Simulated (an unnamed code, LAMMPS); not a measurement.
# Site preference of Al in place of Si in glassy 63SiO2-14B2O3-11Na2O-11CaO (mol %) (111 atoms)

Aim: make Al in place of Si at several sites of glassy 63SiO2-14B2O3-11Na2O-11CaO (mol %) (111 atoms), relax each, and compare their energies.

Program: the unnamed code. Level of theory: Kohn-Sham DFT, PBE, PAW (set soft_2), plane waves. Results are calculated unless marked as measured.

## 1. The starting structure

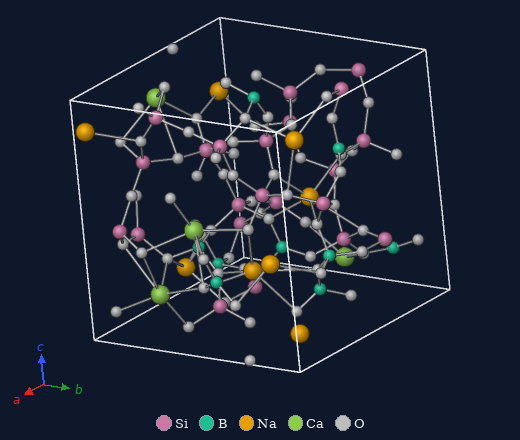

Start, viewed slightly off an axis; silicon pink, boron teal, sodium orange, calcium green, oxygen light grey. Bonds to atoms that aren't drawn are left out. Some periodic images of atoms are drawn too.

The cell holds 111 atoms: 22 Si, 10 B, 8 Na, 4 Ca and 67 O. Cell: a = 11.089 Å, b = 11.089 Å, c = 11.089 Å, α = 90.0°, β = 90.0°, γ = 90.0°. 111 atoms (22 Si, 10 B, 8 Na, 4 Ca, 67 O) placed at random at 2.33 g/cm³, melted at 3000 K for 20 ps at fixed volume with the Buckingham and Coulomb pair potential of Guillot and Sator (Geochim. Cosmochim. Acta 71, 1249 (2007)) with the boron terms of Wang et al. (J. Non-Cryst. Solids 498, 294 (2018)). Quenched from 3000 K to 300 K at 100 K/ps and fixed volume, held 10 ps at zero pressure.

What the set-up can't give: The quench rate of 100 K/ps is many orders above laboratory rates, so the cell is likely richer in defects and strain than a real sample. The network of bonds at the start is that of the classical potential that made the cell, and needn't be the one that DFT or experiment would give. Only the Γ point is sampled, in a cell whose shortest periodic width is 11 Å.

## 2. Single point at the start

The forces at the start show how far the geometry lies from a minimum of this functional.

The input, input.yaml:

```yaml
crystal:
  lattice:
    - [11.08914, 0.0, 0.0]
    - [0.0, 11.08914, 0.0]
    - [0.0, 0.0, 11.08914]
  atoms:
    - { symbol: Si, position: [0.23045, 0.48971, 0.83232] }
    - { symbol: Si, position: [0.7712, 0.15119, 0.6825] }
    - { symbol: Si, position: [0.32912, 0.96176, 0.31818] }
    - { symbol: Si, position: [0.18069, 0.7897, 0.65443] }
    - { symbol: Si, position: [0.42371, 0.89542, 0.96798] }
    - { symbol: Si, position: [0.94708, 0.13932, 0.45219] }
    - { symbol: Si, position: [0.61814, 0.89996, 0.55858] }
    - { symbol: Si, position: [0.71416, 0.04533, 0.34819] }
    - { symbol: Si, position: [0.38029, 0.29643, 0.39021] }
    - { symbol: Si, position: [0.24626, 0.69378, 0.25435] }
    - { symbol: Si, position: [0.47142, 0.53524, 0.72049] }
    - { symbol: Si, position: [0.02523, 0.02036, 0.15139] }
    - { symbol: Si, position: [0.07639, 0.35477, 0.63819] }
    - { symbol: Si, position: [0.10685, 0.26991, 0.30245] }
    - { symbol: Si, position: [0.80837, 0.56802, 0.81659] }
    - { symbol: Si, position: [0.05363, 0.70118, 0.89301] }
    - { symbol: Si, position: [0.84626, 0.29445, 0.91336] }
    - { symbol: Si, position: [0.34104, 0.30714, 0.03674] }
    - { symbol: Si, position: [0.60863, 0.3337, 0.05083] }
    - { symbol: Si, position: [0.49623, 0.25338, 0.65208] }
    - { symbol: Si, position: [0.10072, 0.57197, 0.47458] }
    - { symbol: Si, position: [0.67692, 0.64996, 0.57952] }
    - { symbol: B, position: [0.59504, 0.59237, 0.9509] }
    - { symbol: B, position: [0.24792, 0.06327, 0.06729] }
    - { symbol: B, position: [0.01905, 0.75586, 0.14807] }
    - { symbol: B, position: [0.37494, 0.48602, 0.23751] }
    - { symbol: B, position: [0.9162, 0.56672, 0.28792] }
    - { symbol: B, position: [0.16885, 0.00901, 0.51043] }
    - { symbol: B, position: [0.41366, 0.8451, 0.70997] }
    - { symbol: B, position: [0.47102, 0.72751, 0.12793] }
    - { symbol: B, position: [0.56388, 0.86174, 0.31742] }
    - { symbol: B, position: [0.60516, 0.25479, 0.28582] }
    - { symbol: Na, position: [0.67681, 0.83497, 0.8338] }
    - { symbol: Na, position: [0.66018, 0.5521, 0.24617] }
    - { symbol: Na, position: [0.21207, 0.12479, 0.78378] }
    - { symbol: Na, position: [0.74886, 0.82217, 0.05051] }
    - { symbol: Na, position: [0.48307, 0.0858, 0.13701] }
    - { symbol: Na, position: [0.97486, 0.0396, 0.86418] }
    - { symbol: Na, position: [0.87722, 0.81101, 0.38272] }
    - { symbol: Na, position: [0.38438, 0.65365, 0.47296] }
    - { symbol: Ca, position: [0.01099, 0.5059, 0.07315] }
    - { symbol: Ca, position: [0.59501, 0.10925, 0.88541] }
    - { symbol: Ca, position: [0.86627, 0.2449, 0.17689] }
    - { symbol: Ca, position: [0.81944, 0.40581, 0.44926] }
    - { symbol: O, position: [0.83912, 0.20377, 0.80083] }
    - { symbol: O, position: [0.72825, 0.26073, 0.99652] }
    - { symbol: O, position: [0.94229, 0.40155, 0.62588] }
    - { symbol: O, position: [0.4797, 0.22526, 0.30857] }
    - { symbol: O, position: [0.30855, 0.39284, 0.91735] }
    - { symbol: O, position: [0.05659, 0.0458, 0.45886] }
    - { symbol: O, position: [0.51989, 0.59363, 0.84402] }
    - { symbol: O, position: [0.43164, 0.17221, 0.75152] }
    - { symbol: O, position: [0.39039, 0.44619, 0.35507] }
    - { symbol: O, position: [0.14516, 0.44183, 0.52432] }
    - { symbol: O, position: [0.9889, 0.26899, 0.39655] }
    - { symbol: O, position: [0.32528, 0.78278, 0.6467] }
    - { symbol: O, position: [0.65876, 0.28885, 0.40077] }
    - { symbol: O, position: [0.12466, 0.40976, 0.76439] }
    - { symbol: O, position: [0.87026, 0.15496, 0.57724] }
    - { symbol: O, position: [0.56552, 0.81876, 0.44352] }
    - { symbol: O, position: [0.01447, 0.87923, 0.19648] }
    - { symbol: O, position: [0.56393, 0.92826, 0.99012] }
    - { symbol: O, position: [0.67081, 0.02322, 0.49253] }
    - { symbol: O, position: [0.25562, 0.19622, 0.06722] }
    - { symbol: O, position: [0.93702, 0.64178, 0.82431] }
    - { symbol: O, position: [0.732, 0.60579, 0.4492] }
    - { symbol: O, position: [0.82595, 0.43393, 0.86594] }
    - { symbol: O, position: [0.27892, 0.02381, 0.19168] }
    - { symbol: O, position: [0.09987, 0.3987, 0.23493] }
    - { symbol: O, position: [0.05909, 0.1487, 0.22466] }
    - { symbol: O, position: [0.27793, 0.81832, 0.31819] }
    - { symbol: O, position: [0.19046, 0.62111, 0.36779] }
    - { symbol: O, position: [0.47524, 0.95614, 0.31631] }
    - { symbol: O, position: [0.85332, 0.0754, 0.35877] }
    - { symbol: O, position: [0.11892, 0.67964, 0.57635] }
    - { symbol: O, position: [0.61828, 0.34722, 0.19323] }
    - { symbol: O, position: [0.96241, 0.30472, 0.99527] }
    - { symbol: O, position: [0.93881, 0.66625, 0.21249] }
    [... 27 atom lines left out ...]
    - { symbol: O, position: [0.70003, 0.79088, 0.60783] }
    - { symbol: O, position: [0.6673, 0.14297, 0.24414] }
    - { symbol: O, position: [0.27077, 0.02024, 0.43617] }
    - { symbol: O, position: [0.72588, 0.01465, 0.73438] }
    - { symbol: O, position: [0.33184, 0.0109, 0.98542] }
    - { symbol: O, position: [0.54629, 0.65991, 0.05207] }
kpoints:
  mp_grid: { grid: [1, 1, 1] }
hamiltonian:
  xc: pbe
scf:
  occupations: { method: fermi_dirac, width: 0.025 }
output:
  forces: true
```

The run is started by

```
$ dft run input.yaml --threads 4 --pin off --max-ram 8192MiB --backend cpu --events-out ev --progress --plain --runs-dir out
```

Numbers of over 12 decimals in the logs are rounded to 6 here.

Log:

```text
[...]
Pseudopotentials: kind: paw
Pseudopotential: Si, paw, valence charge 4, recommended cutoff 420 eV (normal), Si.paw
Pseudopotential: B, paw, valence charge 3, recommended cutoff 420 eV (normal), B.paw
Pseudopotential: Na, paw, valence charge 9, recommended cutoff 420 eV (normal), Na.paw
Pseudopotential: Ca, paw, valence charge 10, recommended cutoff 420 eV (normal), Ca.paw
Pseudopotential: O, paw, valence charge 6, recommended cutoff 420 eV (normal), O.paw
[...]
Crystal: 111 atoms, lattice volume = 1363.621 Å³
Basis set: ecut = 420 eV, 26745 PW (Γ), exchange–correlation on 150×150×150 points (8 copies of the dense FFT grid, shifted against one another)
Bands: 427, of which v1, the nominal top of the filled ones, is band 316 counted from 1 (315 counted from 0)
Symmetry: 1 space group operations
Space group: P1 (ITA 1), of the structure as read, at distance tolerance 1.1e-4 Å
k-points: 1
[...]
Initial density: superposition of atomic densities (neutral atoms: chi_scale 0, normalization atom), corrected by the library's trained network
Initial wavefunctions: pseudopotential atomic-orbital guess
[...]
SCF iter   1: F=—  HF=-72830.314440 eV  |F-HF|=—  |Δ(HF+E_count)|=         —  Δρ=3.02e-3  dr2=2.02e-1  ethr=1.77e-3  ⟨swp⟩=7.0  Hψ=2066  notcnv=0  defer=85
preconditioner: auto → Resta (q_TF=auto, 2.400 Å⁻¹)  ε∞=3.1  [insulator: Δε(μ)=2.649 eV  Ē_g=17.115 eV  σ=0.025 eV  W_gap=1.00  n_scr=304 (ndim 8)  ℏωp=24.8 eV  f_vac=0.128  D(μ)=0.00/eV (n_scr^D=0)  ε∞_Penn≈3.1]
SCF iter   2: F=—  HF=-72830.286886 eV  |F-HF|=—  |Δ(HF+E_count)|=   2.76e-2  Δρ=1.73e-3  dr2=4.67e-2  ethr=3.20e-5  ⟨swp⟩=2.0  Hψ=700  notcnv=0  defer=106
SCF iter   3: F=—  HF=-72830.282965 eV  |F-HF|=—  |Δ(HF+E_count)|=   3.92e-3  Δρ=7.37e-4  dr2=1.44e-2  ethr=7.40e-6  ⟨swp⟩=2.0  Hψ=530  notcnv=0  defer=45
automatic band count: iteration 3 solves 366 bands in place of 427: the levels show a gap, and the empty bands left out lie too high to hold charge; the band table lists the bands solved (type scf.n_extra_bands for more)
SCF iter   4: F=—  HF=-72830.281172 eV  |F-HF|=—  |Δ(HF+E_count)|=   1.79e-3  Δρ=2.87e-4  dr2=1.34e-3  ethr=2.27e-6  ⟨swp⟩=2.0  Hψ=529  notcnv=0  defer=45
SCF iter   5: F=—  HF=-72830.281196 eV  |F-HF|=—  |Δ(HF+E_count)|=   2.42e-5  Δρ=1.71e-4  dr2=3.57e-4  ethr=2.12e-7  ⟨swp⟩=2.0  Hψ=548  notcnv=0  defer=45
[...]
SCF iter   9: F=—  HF=-72830.278393 eV  |F-HF|=—  |Δ(HF+E_count)|=   2.94e-7  Δρ=2.86e-6  dr2=1.35e-7  ethr=2.66e-10  ⟨swp⟩=2.0  Hψ=531  notcnv=0  defer=45
SCF iter  10: F=-72830.278393 eV  HF=-72830.278393 eV  |F-HF|=1.60e-8  |Δ(HF+E_count)|=   1.22e-7  Δρ=2.07e-6  dr2=4.94e-8  ethr=1.58e-11  ⟨swp⟩=4.0  Hψ=1198  notcnv=0
SCF 1 converged in 10 iterations: F = -72830.278393 eV  dr2 = 4.94e-8
[...]
SCF converged after 10 iterations
Free energy (F): -72830.278393 eV
Harris-Foulkes:  -72830.278393 eV  (|F-HF|=1.60e-8)
Internal energy: -72830.278393 eV  (E = F + TS)
E sigma→0 (E₀):  -72830.278393 eV
Fermi energy:    6.474415 eV
--- Per-component energies (eV) ---
[...]
Σ components = -72830.278393   (vs F -72830.278393, Δ=0.00e0)
--- Forces (eV/Å), atoms counted from 1 ---
  atom   1  Si    -0.52084522    -2.56111969    -0.69719414
  atom   2  Si    -2.89969879    -2.07327643    -0.69258495
  atom   3  Si    -0.20270532    -1.16461734    -3.06397092
  atom   4  Si    -1.68821166    -0.70892948     0.20446075
[...]
atom 111  O      0.17917686     0.77384470     0.63164878
  max |Σ_I F_I| component: 9.04e-5 eV/Å
```

Run time: 13 s. Hardware: 4 threads of Arm Neoverse V2, shared host; peak memory 1.9 GiB.

Reading the cycles: dr2 is the Hartree energy of the density residual (eV), the measure of convergence; HF is the Harris–Foulkes estimate of the energy, which meets the free energy F at convergence.

The r.m.s. force at the start is 1.1 eV/Å.

## 3. Relaxation

With the cell held, the atoms are moved downhill towards a nearby minimum.

The input, input.yaml:

```yaml
crystal:
  lattice:
    - [11.08914, 0.0, 0.0]
    - [0.0, 11.08914, 0.0]
    - [0.0, 0.0, 11.08914]
  atoms:
    [... the 111 atom lines of step 2 ...]
kpoints:
  mp_grid: { grid: [1, 1, 1] }
hamiltonian:
  xc: pbe
scf:
  occupations: { method: fermi_dirac, width: 0.025 }
output:
  forces: true
relax:
  f_tol: 0.05
  max_steps: 120
```

Log:

```text
[...]
Crystal: 111 atoms, lattice volume = 1363.621 Å³
Basis set: ecut = 420 eV, 26745 PW (Γ), exchange–correlation on 150×150×150 points (8 copies of the dense FFT grid, shifted against one another)
Bands: 427, of which v1, the nominal top of the filled ones, is band 316 counted from 1 (315 counted from 0)
Symmetry: 1 space group operations
[...]
k-points: 1
[...]
SCF iter   1: F=—  HF=-72830.314440 eV  |F-HF|=—  |Δ(HF+E_count)|=         —  Δρ=3.02e-3  dr2=2.02e-1  ethr=1.77e-3  ⟨swp⟩=7.0  Hψ=2066  notcnv=0  defer=85
[...]
SCF iter   5: F=—  HF=-72830.278373 eV  |F-HF|=—  |Δ(HF+E_count)|=   1.29e-5  Δρ=1.72e-4  dr2=3.62e-4  ethr=2.13e-7  ⟨swp⟩=2.0  Hψ=548  notcnv=0  defer=106
SCF iter   6: F=-72830.278383 eV  HF=-72830.278374 eV  |F-HF|=9.03e-6  |Δ(HF+E_count)|=   1.12e-6  Δρ=4.48e-5  dr2=3.07e-5  ethr=9.89e-9  ⟨swp⟩=3.0  Hψ=1308  notcnv=0
SCF 1 converged in 6 iterations: F = -72830.278383 eV  dr2 = 3.07e-5
[...]
relax step   1: F+E_penalty+E_count = -72830.27838295 eV  Δ(F+E_penalty+E_count) = +0.000e0 eV  max|allowed force component| = 4.000e0 eV/Å  Δτ_max = 0.0000 Å  (6 SCF iters, dr2 threshold 6.25e-5 eV, accepted)
[...]
relax step   2: F+E_penalty+E_count = -72835.24582024 eV  Δ(F+E_penalty+E_count) = -4.967e0 eV  max|allowed force component| = 2.562e0 eV/Å  Δτ_max = 0.1950 Å  (7 SCF iters, dr2 threshold 1.00e-4 eV, accepted)
[...]
relax step   3: F+E_penalty+E_count = -72838.13864661 eV  Δ(F+E_penalty+E_count) = -2.893e0 eV  max|allowed force component| = 1.192e0 eV/Å  Δτ_max = 0.1950 Å  (7 SCF iters, dr2 threshold 1.00e-4 eV, accepted)
relax step   4: F+E_penalty+E_count = -72839.02468969 eV  Δ(F+E_penalty+E_count) = -8.860e-1 eV  max|allowed force component| = 1.640e0 eV/Å  Δτ_max = 0.1956 Å  (7 SCF iters, dr2 threshold 1.00e-4 eV, accepted)
relax step   5: F+E_penalty+E_count = -72839.56443646 eV  Δ(F+E_penalty+E_count) = -5.397e-1 eV  max|allowed force component| = 1.013e0 eV/Å  Δτ_max = 0.2000 Å  (6 SCF iters, dr2 threshold 1.00e-4 eV, accepted)
relax step   6: F+E_penalty+E_count = -72840.00950247 eV  Δ(F+E_penalty+E_count) = -4.451e-1 eV  max|allowed force component| = 3.273e-1 eV/Å  Δτ_max = 0.1952 Å  (6 SCF iters, dr2 threshold 1.00e-4 eV, accepted)
relax step   7: F+E_penalty+E_count = -72840.30829957 eV  Δ(F+E_penalty+E_count) = -2.988e-1 eV  max|allowed force component| = 3.339e-1 eV/Å  Δτ_max = 0.2000 Å  (7 SCF iters, dr2 threshold 1.12e-5 eV, accepted)
relax step   8: F+E_penalty+E_count = -72840.55815684 eV  Δ(F+E_penalty+E_count) = -2.499e-1 eV  max|allowed force component| = 3.429e-1 eV/Å  Δτ_max = 0.1935 Å  (8 SCF iters, dr2 threshold 1.16e-5 eV, accepted)
relax step   9: F+E_penalty+E_count = -72840.71936374 eV  Δ(F+E_penalty+E_count) = -1.612e-1 eV  max|allowed force component| = 3.207e-1 eV/Å  Δτ_max = 0.1814 Å  (6 SCF iters, dr2 threshold 1.00e-4 eV, accepted)
relax step  10: F+E_penalty+E_count = -72840.91278800 eV  Δ(F+E_penalty+E_count) = -1.934e-1 eV  max|allowed force component| = 4.847e-1 eV/Å  Δτ_max = 0.1971 Å  (6 SCF iters, dr2 threshold 9.00e-5 eV, accepted)
relax step  11: F+E_penalty+E_count = -72841.11916018 eV  Δ(F+E_penalty+E_count) = -2.064e-1 eV  max|allowed force component| = 6.463e-1 eV/Å  Δτ_max = 0.1537 Å  (6 SCF iters, dr2 threshold 1.00e-4 eV, accepted)
relax step  12: F+E_penalty+E_count = -72841.17372449 eV  Δ(F+E_penalty+E_count) = -5.456e-2 eV  max|allowed force component| = 9.751e-1 eV/Å  Δτ_max = 0.1894 Å  (7 SCF iters, dr2 threshold 1.00e-4 eV, accepted)
relax step  13: F+E_penalty+E_count = -72841.38089776 eV  Δ(F+E_penalty+E_count) = -2.072e-1 eV  max|allowed force component| = 4.021e-1 eV/Å  Δτ_max = 0.1362 Å  (6 SCF iters, dr2 threshold 1.00e-4 eV, accepted)
relax step  14: F+E_penalty+E_count = -72841.48211062 eV  Δ(F+E_penalty+E_count) = -1.012e-1 eV  max|allowed force component| = 2.303e-1 eV/Å  Δτ_max = 0.2000 Å  (7 SCF iters, dr2 threshold 2.75e-5 eV, accepted)
relax step  15: F+E_penalty+E_count = -72841.52278431 eV  Δ(F+E_penalty+E_count) = -4.067e-2 eV  max|allowed force component| = 2.462e-1 eV/Å  Δτ_max = 0.1702 Å  (7 SCF iters, dr2 threshold 9.02e-6 eV, accepted)
relax step  16: F+E_penalty+E_count = -72841.54710099 eV  Δ(F+E_penalty+E_count) = -2.432e-2 eV  max|allowed force component| = 1.413e-1 eV/Å  Δτ_max = 0.0427 Å  (6 SCF iters, dr2 threshold 1.99e-5 eV, accepted)
relax step  17: F+E_penalty+E_count = -72841.65965871 eV  Δ(F+E_penalty+E_count) = -1.126e-1 eV  max|allowed force component| = 2.764e-1 eV/Å  Δτ_max = 0.2000 Å  (8 SCF iters, dr2 threshold 6.58e-6 eV, accepted)
relax step  18: F+E_penalty+E_count = -72841.72515004 eV  Δ(F+E_penalty+E_count) = -6.549e-2 eV  max|allowed force component| = 7.745e-1 eV/Å  Δτ_max = 0.2000 Å  (7 SCF iters, dr2 threshold 2.52e-5 eV, accepted)
relax step  19: F+E_penalty+E_count = -72841.82078923 eV  Δ(F+E_penalty+E_count) = -9.564e-2 eV  max|allowed force component| = 4.488e-1 eV/Å  Δτ_max = 0.0681 Å  (5 SCF iters, dr2 threshold 1.00e-4 eV, accepted)
relax step  20: F+E_penalty+E_count = -72841.88920515 eV  Δ(F+E_penalty+E_count) = -6.842e-2 eV  max|allowed force component| = 2.305e-1 eV/Å  Δτ_max = 0.0913 Å  (6 SCF iters, dr2 threshold 6.77e-5 eV, accepted)
relax step  21: F+E_penalty+E_count = -72841.94607767 eV  Δ(F+E_penalty+E_count) = -5.687e-2 eV  max|allowed force component| = 2.335e-1 eV/Å  Δτ_max = 0.2000 Å  (7 SCF iters, dr2 threshold 1.40e-5 eV, accepted)
relax step  22: F+E_penalty+E_count = -72841.96737075 eV  Δ(F+E_penalty+E_count) = -2.129e-2 eV  max|allowed force component| = 2.268e-1 eV/Å  Δτ_max = 0.0349 Å  (6 SCF iters, dr2 threshold 1.44e-5 eV, accepted)
relax step  23: F+E_penalty+E_count = -72841.94387536 eV  Δ(F+E_penalty+E_count) = +2.350e-2 eV  max|allowed force component| = 3.165e-1 eV/Å  Δτ_max = 0.2000 Å  (7 SCF iters, dr2 threshold 4.85e-5 eV, rejected (line search))
relax step  24: F+E_penalty+E_count = -72842.01227031 eV  Δ(F+E_penalty+E_count) = -4.490e-2 eV  max|allowed force component| = 8.398e-2 eV/Å  Δτ_max = 0.0955 Å  (9 SCF iters, accepted)
relax step  25: F+E_penalty+E_count = -72842.01041960 eV  Δ(F+E_penalty+E_count) = +1.851e-3 eV  max|allowed force component| = 3.310e-1 eV/Å  Δτ_max = 0.0975 Å  (9 SCF iters, rejected (line search))
relax step  26: F+E_penalty+E_count = -72842.02167614 eV  Δ(F+E_penalty+E_count) = -9.406e-3 eV  max|allowed force component| = 9.283e-2 eV/Å  Δτ_max = 0.0469 Å  (8 SCF iters, accepted)
relax step  27: F+E_penalty+E_count = -72842.02293471 eV  Δ(F+E_penalty+E_count) = -1.259e-3 eV  max|allowed force component| = 1.619e-1 eV/Å  Δτ_max = 0.0235 Å  (8 SCF iters, accepted)
relax step  28: F+E_penalty+E_count = -72842.00591667 eV  Δ(F+E_penalty+E_count) = +1.702e-2 eV  max|allowed force component| = 1.624e-1 eV/Å  Δτ_max = 0.0750 Å  (6 SCF iters, dr2 threshold 2.62e-5 eV, rejected (line search))
[...]
relax step  29: F+E_penalty+E_count = -72842.02685685 eV  Δ(F+E_penalty+E_count) = -3.922e-3 eV  max|allowed force component| = 3.106e-2 eV/Å  Δτ_max = 0.0178 Å  (8 SCF iters, accepted)
SCF converged after 8 iterations
Free energy (F): -72842.026857 eV
[...]
Internal energy: -72842.026857 eV  (E = F + TS)
E sigma→0 (E₀):  -72842.026857 eV
Fermi energy:    6.118658 eV
[...]
Σ components = -72842.026857   (vs F -72842.026857, Δ=0.00e0)
--- Forces (eV/Å), atoms counted from 1 ---
  atom   1  Si     0.01003988     0.02007493     0.00365293
  atom   2  Si    -0.00195161     0.00640432     0.00259820
  atom   3  Si    -0.00055147    -0.00312962    -0.00511366
  atom   4  Si    -0.00120470     0.00446124    -0.00210708
[...]
atom 111  O     -0.00690332    -0.00604001    -0.00772857
  max |Σ_I F_I| component: 1.43e-4 eV/Å
--- Relaxed structure (29 steps of the walk, 26 accepted, 0 SCFs on fresh bases) ---
  F+E_penalty+E_count = -72842.02685685 eV   max|allowed force component| = 3.106e-2 eV/Å
  atoms:
    - { symbol: Si, position: [0.208459, 0.494395, 0.841938] }
    - { symbol: Si, position: [0.782802, 0.169787, 0.684755] }
    - { symbol: Si, position: [0.313968, 0.939060, 0.287035] }
    - { symbol: Si, position: [0.179702, 0.820113, 0.668846] }
[...]
- { symbol: O, position: [0.597885, 0.662992, 0.086620] }
```

It took 5 min on 4 threads; peak memory 1.9 GiB.

The relaxation converged after 29 steps, 11.7 eV below its start, with a largest force component of 0.031 eV/Å.

[end of part 1 of 3]

[Logs are printed without paths, hosts, clocks, repeated set-up lines and the standing remarks that a program may print on its own settings, such as how far it seeks lower states.]

[Hosts, paths, dates, database ids (printed as entryN), source tags and the programs' standing remarks are cut or masked in the printed files.]
